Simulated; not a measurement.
# How the lattice of LiBr takes up heat

LiBr in the cubic space group Fm3̄m; a = 5.310 Å. The phonons behind the curve were computed with LDA by density-functional perturbation theory on 4 × 4 × 4 wavevectors (a plane-wave cutoff of 420 eV and 8 × 8 × 8 k-points), at the computed lattice constants.

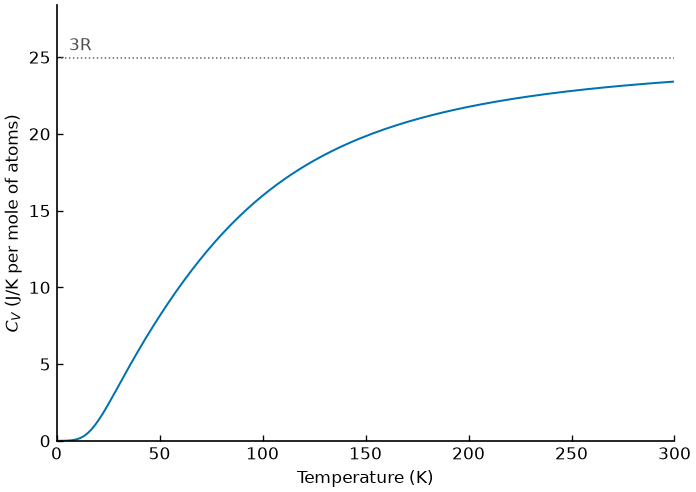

At 300 K the heat capacity is 23.4 J/K per mole of atoms, 94 % of the classical 3R = 24.9. Half of 3R is reached at 74 K and 90 % at 230 K. The highest phonon frequency is 374 cm⁻¹, which corresponds to 538 K: far below that temperature the stiffest modes are hardly excited. The calculation is harmonic and at constant volume, so a measured heat capacity at constant pressure lies somewhat higher at high temperature.

Measured cost: 40 s on 4 threads of Arm Neoverse V1, shared host (DFPT phonons, LDA, LiBr, 2 atoms, k-mesh 8×8×8, cutoff 420 eV, q-mesh 4×4×4).
